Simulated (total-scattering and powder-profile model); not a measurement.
# AgSbO₃: G(r) from the crystal structure

AgSbO₃ (space group Fd3̄m, No. 227), a = 10.244 Å. G(r) = 4πr(ρ(r) − ρ₀) was simulated for X-rays from the atoms' positions and thermal motion, cut at Q = 20 Å⁻¹ as a measurement would be.

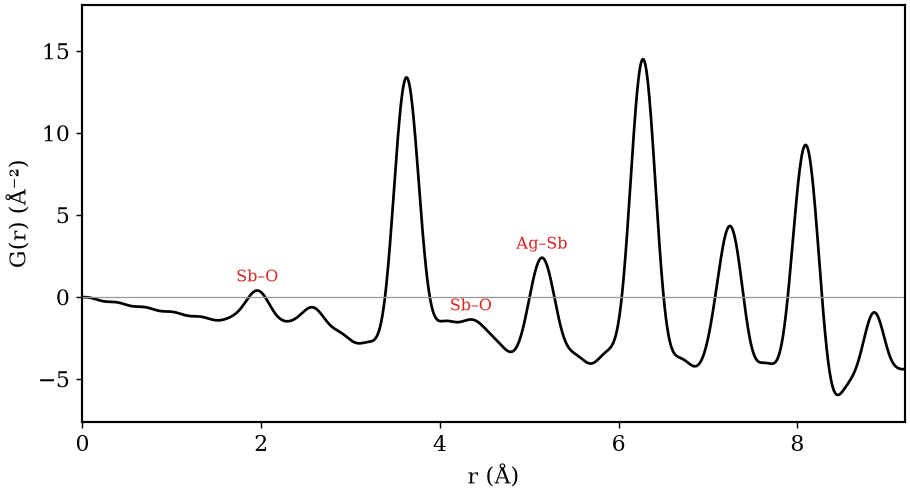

Sb–O pairs make the first peak, at 1.96 Å. In the structure Sb has six O neighbours at 1.96 Å. Next come Ag–O pairs at 2.56 Å and O–O pairs at 2.67 Å. With X-rays a pair counts by the product of its electrons: Sb–Sb weighs 41 times as much as O–O. Below the first distance there are no pairs, so G(r) falls along −4πρ₀r, here with ρ₀ = 0.074 atoms/Å³.
